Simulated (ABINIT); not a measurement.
Two runs on KCaCl3 (Pm-3m).

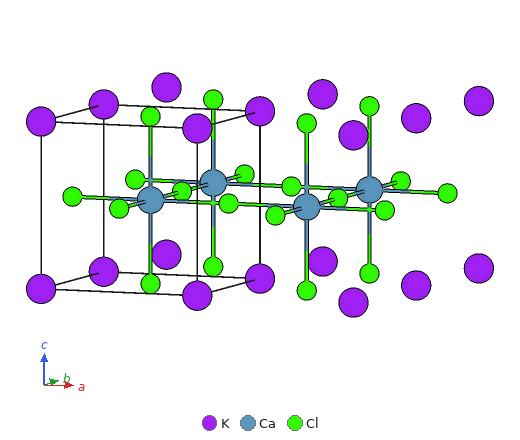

The structure (potassium purple, calcium blue, chlorine green). 2×2×1 cells are drawn. Some periodic images of atoms are drawn too.

```
K Ca Cl
1.0
     5.39352    0.00000    0.00000
     0.00000    5.39352    0.00000
     0.00000    0.00000    5.39352
K Ca Cl
1 1 3
Direct
  0.00000 0.00000 0.00000
  0.50000 0.50000 0.50000
  0.00000 0.50000 0.50000
  0.50000 0.00000 0.50000
  0.50000 0.50000 0.00000
```

The cell and positions are those that the Materials Project relaxed with its own functionals (PBE, PBE+U or r2SCAN), kept fixed.

The first (ABINIT, G0W0 on PBEsol, norm-conserving files, 2×2×2 mesh, 123 bands, screening to 106.1 eV, Godby-Needs plasmon pole) moved the gap on the mesh from 4.65 eV to 7.07 eV.

Q: What gap does the second give (ABINIT, evGW on PBEsol, norm-conserving files, 2×2×2 mesh, 123 bands, screening to 106.1 eV, Godby-Needs plasmon pole, carried to self-consistency)?

8.06 eV, that is +0.99 eV from the first. Updating W too weakens the screening and widens the gap further.

The 2×2×2 mesh is coarse for this cell, which bears on the long-range parts of exchange and screening.

This is the ideal cubic cell; many perovskites, halides above all, are cubic only on average, and local tilts or off-centring can widen the gap.

Measured cost of this study's runs, whether or not they are used above (ABINIT, PBEsol, KCaCl3, 5 atoms, cutoff 33 Ha), all on 4 MPI ranks of Arm Neoverse V1, shared host:

| run | k-mesh | bands | screening cutoff | frequencies | runs | wall time |
| --- | --- | --- | --- | --- | --- | --- |
| SCF | 4×4×4 | – | – | – | 1 | 38 s |
| states at fixed density | 2×2×2 | 135 | – | – | 1 | 48 s |
| screening | 2×2×2 | 123 | 3.9 Ha | plasmon pole | 1 | 28 s |
| G0W0 self-energy | 2×2×2 | 123 | 3.9 Ha | plasmon pole | 1 | 17 s |
| screening, one cycle | 2×2×2 | 123 | 3.9 Ha | plasmon pole | 6 | 11 to 20 s each |
| evGW self-energy, one cycle | 2×2×2 | 123 | 3.9 Ha | plasmon pole | 3 | 91 to 92 s each |

Each time is that of one step. Some steps read the files of earlier runs, which need not all be listed here.

[Paths, hosts, dates, memory and timing lines, banners, echoed tables and standing remarks are left out of the program output.]

[Logs are printed without paths, hosts, clocks, repeated set-up lines and the standing remarks that a program may print on its own settings, such as how far it seeks lower states.]

[Runs of the session that timed out or met a known fault of the program may be left out.]

[Hosts, paths, dates, database ids (printed as entryN), source tags and the programs' standing remarks are cut or masked in the printed files.]

[G0W0 gaps are taken among the corrected bands and points alone; a level outside them can change the order at an edge.]

[Where the unnamed code stands beside ABINIT at settings called matched, ABINIT's density can come from a denser mesh and the files from another edition; pairs whose starting gaps differed by over 0.03 eV were left out, so agreement reads better than it is.]
